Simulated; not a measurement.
## Mo$_{12}$Te$_{23}$Cl: geometry relaxation (part 1 of 3)

- system: Mo$_{12}$Te$_{23}$Cl (defect cell, 36 atoms in the cell)
- method: DFT PBE, scalar-relativistic, plane waves, PAW, spin-polarised

The structure derives from a Materials Project entry. Figures and captions count atoms from 1; the log counts them from 0 in places.

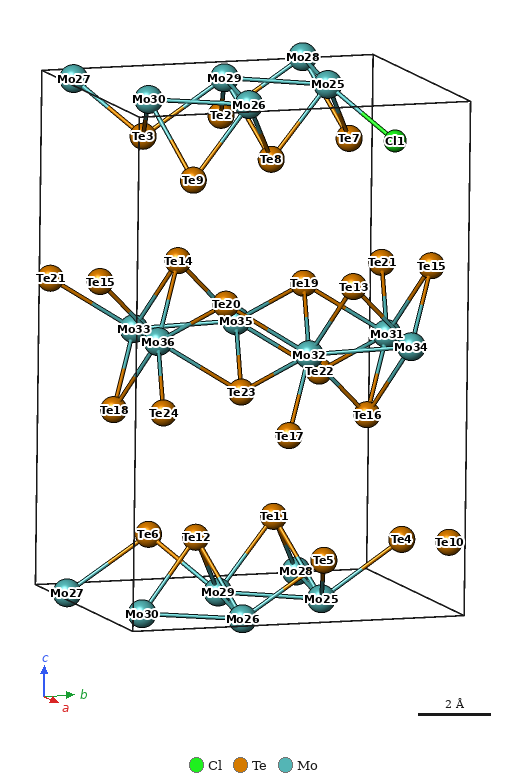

Figure 1. The input geometry (ball-and-stick view of the cell of the calculation, seen slightly off an axis; atoms are numbered from 1 in the order of the input). An atom can appear more than once, as a periodic image.

Results in brief

- outcome: converged
- electrons treated: 543
- free energy: −221101.1386 eV
- Fermi energy: 10.984 eV
- net moment of the cell: 0.00 μB
- integrated absolute moment: 0.00 μB
- final volume: 988.34 Å³
- largest force (length of the vector) at the end: 0.051 eV/Å
- hardware: 8 threads of Arm Neoverse N1, 98 GiB of memory available, shared host
- wall time: 4.4 min (CPU time 33 min)
- peak memory: 4.9 GiB

The program warns: some starting moments were not kept. The k-point mesh is coarse for a cell of this size, so the results may not be converged.

Input
```yaml
crystal:
  lattice:
    - [-6.34645, 3.494216, 0.0]
    - [-6.346449, -6.988432, 0.0]
    - [-0.549025, 0.0, 14.856159]
  atoms:
    - { symbol: Cl, position: [0.7197323911, 0.856604098, 0.901883539], spin: 0.5 }
    - { symbol: Te, position: [0.053768, 0.526884, 0.901154] }
    - { symbol: Te, position: [0.387102, 0.193551, 0.901154] }
    - { symbol: Te, position: [0.445938, 0.972969, 0.09855] }
    - { symbol: Te, position: [0.779272, 0.639636, 0.09855] }
    - { symbol: Te, position: [0.112604, 0.306302, 0.09855] }
    - { symbol: Te, position: [0.22703, 0.863515, 0.861752] }
    - { symbol: Te, position: [0.560364, 0.530182, 0.861752] }
    - { symbol: Te, position: [0.893698, 0.196849, 0.861752] }
    - { symbol: Te, position: [0.939302, 0.969651, 0.137923] }
    - { symbol: Te, position: [0.272636, 0.636318, 0.137923] }
    - { symbol: Te, position: [0.605968, 0.302984, 0.137923] }
    - { symbol: Te, position: [0.878306, 0.689153, 0.638274] }
    - { symbol: Te, position: [0.21164, 0.35582, 0.638274] }
    - { symbol: Te, position: [0.544974, 0.022487, 0.638274] }
    - { symbol: Te, position: [0.621864, 0.810932, 0.362063] }
    - { symbol: Te, position: [0.955196, 0.477598, 0.362063] }
    - { symbol: Te, position: [0.28853, 0.144265, 0.362063] }
    - { symbol: Te, position: [0.375826, 0.687913, 0.598924] }
    - { symbol: Te, position: [0.70916, 0.35458, 0.598924] }
    - { symbol: Te, position: [0.042492, 0.021246, 0.598924] }
    - { symbol: Te, position: [0.124608, 0.812304, 0.401392] }
    - { symbol: Te, position: [0.457942, 0.478971, 0.401392] }
    - { symbol: Te, position: [0.791276, 0.145638, 0.401392] }
    - { symbol: Mo, position: [0.454065977, 0.7298461165, 0.991391541], spin: 0.5 }
    - { symbol: Mo, position: [0.78733, 0.393665, 0.99309] }
    - { symbol: Mo, position: [0.120664, 0.060332, 0.99309] }
    - { symbol: Mo, position: [0.0433445565, 0.7744572341, 0.0065486905], spin: 0.5 }
    - { symbol: Mo, position: [0.379006, 0.439503, 0.006532] }
    - { symbol: Mo, position: [0.71168076, 0.1126234147, 0.0047255631], spin: 0.5 }
    - { symbol: Mo, position: [0.380144, 0.940072, 0.49352] }
    - { symbol: Mo, position: [0.713476, 0.606738, 0.49352] }
    - { symbol: Mo, position: [0.04681, 0.273405, 0.49352] }
    - { symbol: Mo, position: [0.786876, 0.893438, 0.506827] }
    - { symbol: Mo, position: [0.12021, 0.560105, 0.506827] }
    - { symbol: Mo, position: [0.453542, 0.226771, 0.506827] }
magnetization:
  spin_polarized: true
basis:
  ecutwfc: 420
  fft_grid_basis: typed
kpoints:
  mp_grid: { grid: [2, 1, 1] }
hamiltonian:
  xc: pbe
  pseudopotentials: { kind: paw }
scf:
  occupations: { method: gaussian, width: 0.05 }
output:
  forces: true
  stress: false
  eigenvalues: false
  bader: false
  write_density: false
  volumetric_format: npy
  populations: true
relax:
  adjacent_minimum: "off"
  max_steps: 30
  f_tol: 0.05
```

Launched with:
```bash
dft run input.yaml --threads 8 --pin off --max-ram 16384MiB --backend cpu --events-out ev --progress --plain --runs-dir out
```

The program's output
```
settings of this run that can trade accuracy for cost: output.eigenvalues: false. Do not mix this run's numbers with those of runs without the same settings; the input reference describes each key
Engine: dft, aarch64-unknown-linux-gnu
Pseudopotentials: kind: paw
Pseudopotential: Cl, paw, valence charge 7, recommended cutoff 420 eV (normal), Cl.paw
Pseudopotential: Te, paw, valence charge 16, recommended cutoff 420 eV (normal), Te.paw
Pseudopotential: Mo, paw, valence charge 14, recommended cutoff 420 eV (normal), Mo.paw
Functional definition: PBE
  parameter kappa = 0.804
  parameter beta = 0.06672455060314922
  exchange = pbe_x(kappa = kappa, mu = beta*pi^2/3)
  correlation = pbe_c(beta = beta)
Crystal: 36 atoms, lattice volume = 988.345 Å³
Basis set: ecut = 420 eV, 19287 PW (Γ), exchange–correlation on 100×128×200 points (8 copies of the dense FFT grid, shifted against one another)
Bands: 327, of which v1, the nominal top of the filled ones, is band 272 counted from 1 (271 counted from 0)
Symmetry: 1 space group operations
Space group: P1 (ITA 1), of the structure as read, at distance tolerance 1.0e-4 Å
Magnetic group: BNS 1.1 (UNI 1), of the structure as read, at distance tolerance 1.0e-4 Å
k-points: 2
Non-local potential: Cl, projectors of the file, l = 0: 2, l = 1: 2, l = 2: 2
Non-local potential: Te, projectors of the file, l = 0: 2, l = 1: 2, l = 2: 2, l = 3: 2
Non-local potential: Mo, projectors of the file, l = 0: 3, l = 1: 2, l = 2: 2, l = 3: 1
PAW form: soft (Blöchl's): semilocal exchange-correlation on the pseudo side does not see the compensation charge
PAW one-centre angular grid: Cl, 110 points (default); XC on 64 Gauss nodes
PAW one-centre angular grid: Te, 590 points (default); XC on 64 Gauss nodes
PAW one-centre angular grid: Mo, 590 points (default); XC on 64 Gauss nodes
Starting moments: Σ|m| = 2 μB on 4 of 36 sites
Initial wavefunctions: pseudopotential atomic-orbital guess
Functional: x = pbe(κ = 0.804, μ = 0.2195149727645171), c = pbe(β = 0.06672455060314922)
SCF iter   1: F=—  HF=-221112.661151 eV  |F-HF|=—  |Δ(HF+E_count)|=         —  Δρ=2.61e-2 (↑2.61e-2 ↓2.29e-2)  dr2=7.39e1  dr2_m=8.03e-2  M=0.310 μB ∫|m|=1.357 μB  β_m=0.30  ethr=3.10e-3  ⟨swp⟩=6.0  Hψ=4719  notcnv=0  defer=26
Mixer restart at iter 1: flushing history
preconditioner: auto → Kerker (q_TF=auto, 2.469 Å⁻¹)  [metal: Δε(μ)=0.037 eV  Ē_g=7.280 eV  σ=0.050 eV  W_gap=0.39  n_scr=252 (ndim 8)  ℏωp=17.4 eV  f_vac=0.065  D(μ)=13.86/eV (n_scr^D=68)]
spin=Collinear: Kerker preconditioning applied to the charge; magnetization (m = ρ↑ − ρ↓) channel mixes plain (no charge-response kernel on spin).
SCF iter   2: F=—  HF=-221108.112604 eV  |F-HF|=—  |Δ(HF+E_count)|=    4.55e0  Δρ=1.81e-2 (↑1.81e-2 ↓1.57e-2)  dr2=5.46e1  dr2_m=4.78e-2  M=0.229 μB ∫|m|=1.232 μB  β_m=0.60  ethr=3.10e-3  ⟨swp⟩=2.0  Hψ=1680  notcnv=0  defer=181
preconditioner: auto → Resta (q_TF=auto, 2.469 Å⁻¹)  ε∞=6.9  [insulator: Δε(μ)=0.054 eV  Ē_g=7.175 eV  σ=0.050 eV  W_gap=0.55  n_scr=252 (ndim 8)  ℏωp=17.4 eV  f_vac=0.065  D(μ)=11.41/eV (n_scr^D=50)  ε∞_Penn≈6.9]
spin=Collinear: Resta preconditioning applied to the charge; magnetization (m = ρ↑ − ρ↓) channel mixes plain (no charge-response kernel on spin).
SCF iter   3: F=—  HF=-221101.208456 eV  |F-HF|=—  |Δ(HF+E_count)|=    6.90e0  Δρ=1.28e-2 (↑1.24e-2 ↓1.28e-2)  dr2=2.07e1  dr2_m=8.04e-3  M=0.121 μB ∫|m|=0.817 μB  β_m=0.51  ethr=3.10e-3  ⟨swp⟩=4.0  Hψ=2009  notcnv=0  defer=181
SCF iter   4: F=—  HF=-221100.132377 eV  |F-HF|=—  |Δ(HF+E_count)|=    1.08e0  Δρ=4.83e-3 (↑4.32e-3 ↓4.83e-3)  dr2=1.69e0  dr2_m=4.42e-3  M=0.018 μB ∫|m|=0.686 μB  β_m=0.60  ethr=3.10e-3  ⟨swp⟩=2.0  Hψ=1549  notcnv=0  defer=193
SCF iter   5: F=—  HF=-221100.509716 eV  |F-HF|=—  |Δ(HF+E_count)|=   3.77e-1  Δρ=3.11e-3 (↑3.09e-3 ↓3.11e-3)  dr2=1.09e0  dr2_m=1.94e-3  M=0.016 μB ∫|m|=0.535 μB  β_m=0.59  ethr=3.12e-4  ⟨swp⟩=3.0  Hψ=1792  notcnv=0  defer=193
SCF iter   6: F=—  HF=-221100.562546 eV  |F-HF|=—  |Δ(HF+E_count)|=   5.28e-2  Δρ=1.24e-3 (↑1.19e-3 ↓1.24e-3)  dr2=1.57e-1  dr2_m=9.23e-4  M=0.002 μB ∫|m|=0.402 μB  β_m=0.64  ethr=2.01e-4  ⟨swp⟩=2.2  Hψ=1772  notcnv=0  defer=193
SCF iter   7: F=—  HF=-221100.576842 eV  |F-HF|=—  |Δ(HF+E_count)|=         —  Δρ=1.11e-3 (↑1.11e-3 ↓1.06e-3)  dr2=1.21e-1  dr2_m=1.93e-3  M=-0.000 μB ∫|m|=0.191 μB  β_m=0.64  ethr=2.89e-5  ⟨swp⟩=2.2  Hψ=1971  notcnv=0  defer=194
SCF iter   8: F=—  HF=-221100.587858 eV  |F-HF|=—  |Δ(HF+E_count)|=   1.10e-2  Δρ=1.25e-3 (↑1.25e-3 ↓1.21e-3)  dr2=1.85e-1  dr2_m=5.62e-4  M=-0.000 μB ∫|m|=0.116 μB  β_m=0.47  ethr=2.23e-5  ⟨swp⟩=2.0  Hψ=1846  notcnv=0  defer=194
SCF iter   9: F=—  HF=-221100.577145 eV  |F-HF|=—  |Δ(HF+E_count)|=   1.07e-2  Δρ=5.71e-4 (↑5.71e-4 ↓5.16e-4)  dr2=3.21e-2  dr2_m=3.60e-4  M=-0.000 μB ∫|m|=0.096 μB  β_m=0.74  ethr=2.23e-5  ⟨swp⟩=1.0  Hψ=1308  notcnv=0  defer=194
SCF iter  10: F=—  HF=-221100.578983 eV  |F-HF|=—  |Δ(HF+E_count)|=   1.84e-3  Δρ=4.14e-4 (↑4.11e-4 ↓4.14e-4)  dr2=1.97e-2  dr2_m=7.04e-5  M=-0.000 μB ∫|m|=0.046 μB  β_m=0.51  ethr=5.91e-6  ⟨swp⟩=2.0  Hψ=1417  notcnv=0  defer=194
SCF iter  11: F=—  HF=-221100.577992 eV  |F-HF|=—  |Δ(HF+E_count)|=   9.91e-4  Δρ=6.83e-5 (↑6.83e-5 ↓6.46e-5)  dr2=3.28e-4  dr2_m=1.09e-5  M=-0.000 μB ∫|m|=0.023 μB  β_m=0.61  ethr=3.63e-6  ⟨swp⟩=1.2  Hψ=1309  notcnv=0  defer=194
SCF iter  12: F=—  HF=-221100.578207 eV  |F-HF|=—  |Δ(HF+E_count)|=   2.15e-4  Δρ=4.23e-5 (↑3.53e-5 ↓4.23e-5)  dr2=1.26e-4  dr2_m=2.73e-6  M=-0.000 μB ∫|m|=0.011 μB  β_m=0.69  ethr=6.03e-8  ⟨swp⟩=2.0  Hψ=1742  notcnv=0  defer=194
SCF iter  13: F=—  HF=-221100.578276 eV  |F-HF|=—  |Δ(HF+E_count)|=   6.84e-5  Δρ=3.46e-5 (↑3.46e-5 ↓3.07e-5)  dr2=1.16e-4  dr2_m=3.56e-7  M=0.000 μB ∫|m|=0.004 μB  β_m=0.60  ethr=2.32e-8  ⟨swp⟩=2.0  Hψ=1742  notcnv=0  defer=194
SCF iter  14: F=-221100.578253 eV  HF=-221100.578277 eV  |F-HF|=2.43e-5  |Δ(HF+E_count)|=   1.45e-6  Δρ=1.80e-5 (↑1.80e-5 ↓1.76e-5)  dr2=3.16e-5  dr2_m=1.17e-7  M=-0.000 μB ∫|m|=0.002 μB  ethr=1.15e-8  ⟨swp⟩=2.0  Hψ=3376  notcnv=0
WARN: the starting moments were not kept: the SCF closed with an absolute magnetisation of 2.2e-3 μB, where they sum to 2 μB in size (4 sites). That is at most 0.1 of that sum. Measured as dr2_m measures the in/out step, that magnetisation stands 1.3e-7 eV from none, at or under the dr2_threshold of 6.3e-5 eV: it is no larger than a step whose dr2_m would equal this threshold. The system may hold no moment; this SCF shows only that its start led to no more than that. To try another start: raise the starting moments (crystal.atoms[].spin, magnetization.per_species, magnetization.initial_magnetization, or on a non-collinear deck that types none of these the spinor_matrix: blocks that start its atoms; where the total moment is fixed, keep their sum and leave initial_magnetization as it is; typed ones take the place of any that the run laid by itself, positive ones on a crystal's lanthanoids without a Hubbard term where scf.initial_density.shell_occupations: [] is typed) or, if the notice of its spin-set hold's release reads "site moments contracting" or "site moments show no strong build", lengthen the hold (scf.mixing.spin_hold: { on: { confirm: 4 } }). Each may lead to a state that holds a moment. A second SCF, from the converged charge density, with the starting moments and any scf.initial_density.shell_occupations laid on it anew, would have followed, and was not run: the deck does not ask for one (magnetization.retry_lost_moments is false, the default). To let it run, set magnetization.retry_lost_moments: true and run the deck again, where that key's refused combinations let it; where memory then withholds it, that run's warning says so.
SCF 1 converged in 14 iterations: F = -221100.578253 eV  dr2 = 3.16e-5
  greatest PAW one-centre occupation: 0.998 electrons in one spin orbital (limit 2), on the Mo atom at site 25 (counted from 0), in its partial waves of l = 0
relax step   1: F+E_penalty+E_count = -221100.57825275 eV  Δ(F+E_penalty+E_count) = +0.000e0 eV  max|allowed force component| = 1.306e0 eV/Å  Δτ_max = 0.0000 Å  (14 SCF iters, dr2 threshold 6.25e-5 eV, accepted)
Initial density: handed on by an earlier stage of this run
Starting moments: Σ|m| = 2 μB on 4 of 36 sites; this step starts from the density that it was given
Initial wavefunctions: those handed on with the density
iter 1 solved again at ethr=1.22e-4 eV; its pass at ethr=3.10e-3 eV (dr2=6.65e-1 eV) is discarded
SCF iter   1: F=—  HF=-221101.005785 eV  |F-HF|=—  |Δ(HF+E_count)|=         —  Δρ=4.31e-3 (↑4.31e-3 ↓3.90e-3)  dr2=6.67e-1  dr2_m=1.77e-2  M=-0.000 μB ∫|m|=0.074 μB  β_m=0.30  ethr=1.22e-4  ⟨swp⟩=1.0  Hψ=3912  notcnv=0  defer=192
preconditioner: auto → Resta (q_TF=auto, 2.469 Å⁻¹)  ε∞=7.1  [insulator: Δε(μ)=0.260 eV  Ē_g=7.034 eV  σ=0.050 eV  W_gap=1.00  n_scr=252 (ndim 8)  ℏωp=17.4 eV  f_vac=0.080  D(μ)=0.03/eV (n_scr^D=0)  ε∞_Penn≈7.1]
spin=Collinear: Resta preconditioning applied to the charge; magnetization (m = ρ↑ − ρ↓) channel mixes plain (no charge-response kernel on spin).
SCF iter   2: F=—  HF=-221100.964218 eV  |F-HF|=—  |Δ(HF+E_count)|=   4.16e-2  Δρ=3.03e-3 (↑3.03e-3 ↓2.72e-3)  dr2=1.93e-1  dr2_m=9.40e-3  M=-0.000 μB ∫|m|=0.058 μB  β_m=0.43  ethr=1.22e-4  ⟨swp⟩=2.0  Hψ=1332  notcnv=0  defer=192
SCF iter   3: F=—  HF=-221100.955564 eV  |F-HF|=—  |Δ(HF+E_count)|=   8.65e-3  Δρ=1.79e-3 (↑1.79e-3 ↓1.64e-3)  dr2=9.41e-2  dr2_m=3.09e-3  M=-0.000 μB ∫|m|=0.036 μB  β_m=0.58  ethr=3.56e-5  ⟨swp⟩=2.0  Hψ=1662  notcnv=0  defer=192
SCF iter   4: F=—  HF=-221100.953560 eV  |F-HF|=—  |Δ(HF+E_count)|=   2.00e-3  Δρ=4.28e-4 (↑4.28e-4 ↓4.17e-4)  dr2=1.56e-2  dr2_m=6.09e-5  M=-0.000 μB ∫|m|=0.012 μB  β_m=0.56  ethr=1.73e-5  ⟨swp⟩=2.0  Hψ=1784  notcnv=0  defer=192
SCF iter   5: F=—  HF=-221100.953564 eV  |F-HF|=—  |Δ(HF+E_count)|=   3.55e-6  Δρ=1.93e-4 (↑1.93e-4 ↓1.84e-4)  dr2=2.41e-3  dr2_m=7.39e-6  M=0.000 μB ∫|m|=0.007 μB  β_m=0.66  ethr=2.86e-6  ⟨swp⟩=2.0  Hψ=1437  notcnv=0  defer=192
SCF iter   6: F=—  HF=-221100.954157 eV  |F-HF|=—  |Δ(HF+E_count)|=   5.93e-4  Δρ=1.17e-4 (↑1.17e-4 ↓1.08e-4)  dr2=1.60e-3  dr2_m=1.49e-6  M=0.000 μB ∫|m|=0.003 μB  β_m=0.71  ethr=4.43e-7  ⟨swp⟩=2.0  Hψ=1822  notcnv=0  defer=192
SCF iter   7: F=—  HF=-221100.954223 eV  |F-HF|=—  |Δ(HF+E_count)|=   6.61e-5  Δρ=5.66e-5 (↑5.66e-5 ↓5.64e-5)  dr2=4.08e-4  dr2_m=2.17e-7  M=0.000 μB ∫|m|=0.002 μB  β_m=0.76  ethr=2.95e-7  ⟨swp⟩=2.0  Hψ=1644  notcnv=0  defer=192
SCF iter   8: F=—  HF=-221100.954192 eV  |F-HF|=—  |Δ(HF+E_count)|=   3.08e-5  Δρ=4.98e-5 (↑4.98e-5 ↓4.96e-5)  dr2=3.37e-4  dr2_m=2.61e-8  M=0.000 μB ∫|m|=0.001 μB  β_m=0.64  ethr=7.51e-8  ⟨swp⟩=2.0  Hψ=1646  notcnv=0  defer=192
SCF iter   9: F=—  HF=-221100.954170 eV  |F-HF|=—  |Δ(HF+E_count)|=   2.27e-5  Δρ=2.03e-5 (↑2.00e-5 ↓2.03e-5)  dr2=4.70e-5  dr2_m=1.30e-8  M=0.000 μB ∫|m|=0.000 μB  β_m=0.62  ethr=6.21e-8  ⟨swp⟩=2.0  Hψ=1364  notcnv=0  defer=192
SCF iter  10: F=—  HF=-221100.954185 eV  |F-HF|=—  |Δ(HF+E_count)|=   1.54e-5  Δρ=1.43e-5 (↑1.39e-5 ↓1.43e-5)  dr2=2.38e-5  dr2_m=5.82e-9  M=0.000 μB ∫|m|=0.000 μB  β_m=0.61  ethr=8.66e-9  ⟨swp⟩=2.0  Hψ=1501  notcnv=0  defer=192
SCF iter  11: F=—  HF=-221100.954198 eV  |F-HF|=—  |Δ(HF+E_count)|=   1.30e-5  Δρ=8.96e-6 (↑8.75e-6 ↓8.96e-6)  dr2=1.08e-5  dr2_m=2.94e-9  M=0.000 μB ∫|m|=0.000 μB  β_m=0.81  ethr=4.38e-9  ⟨swp⟩=2.0  Hψ=1820  notcnv=0  defer=192
SCF iter  12: F=-221100.954123 eV  HF=-221100.954214 eV  |F-HF|=9.08e-5  |Δ(HF+E_count)|=   1.54e-5  Δρ=2.79e-5 (↑2.74e-5 ↓2.79e-5)  dr2=9.79e-5  dr2_m=1.13e-9  M=-0.000 μB ∫|m|=0.000 μB  ethr=1.99e-9  ⟨swp⟩=1.0  Hψ=3700  notcnv=0
the starting moments were not kept: the SCF closed with an absolute magnetisation of 2.4e-4 μB, where they sum to 2 μB in size (4 sites). That is at most 0.1 of that sum. Measured as dr2_m measures the in/out step, that magnetisation stands 2.5e-9 eV from none, at or under the dr2_threshold of 1.0e-4 eV: it is no larger than a step whose dr2_m would equal this threshold.
SCF 2 converged in 12 iterations: F = -221100.954123 eV  dr2 = 9.79e-5
[... from here on the iterations of each SCF are left out, up to the last one ...]
relax step   2: F+E_penalty+E_count = -221100.95412290 eV  Δ(F+E_penalty+E_count) = -3.759e-1 eV  max|allowed force component| = 8.655e-1 eV/Å  Δτ_max = 0.1946 Å  (12 SCF iters, dr2 threshold 1.00e-4 eV, accepted)
preconditioner: auto → Resta (q_TF=auto, 2.469 Å⁻¹)  ε∞=7.1  [insulator: Δε(μ)=0.262 eV  Ē_g=7.047 eV  σ=0.050 eV  W_gap=1.00  n_scr=252 (ndim 8)  ℏωp=17.4 eV  f_vac=0.084  D(μ)=0.02/eV (n_scr^D=0)  ε∞_Penn≈7.1]
spin=Collinear: Resta preconditioning applied to the charge; magnetization (m = ρ↑ − ρ↓) channel mixes plain (no charge-response kernel on spin).
the starting moments were not kept: the SCF closed with an absolute magnetisation of 2.2e-5 μB, where they sum to 2 μB in size (4 sites). That is at most 0.1 of that sum. Measured as dr2_m measures the in/out step, that magnetisation stands 1.6e-11 eV from none, at or under the dr2_threshold of 4.7e-5 eV: it is no larger than a step whose dr2_m would equal this threshold.
SCF 3 converged in 12 iterations: F = -221101.107271 eV  dr2 = 2.36e-5
```
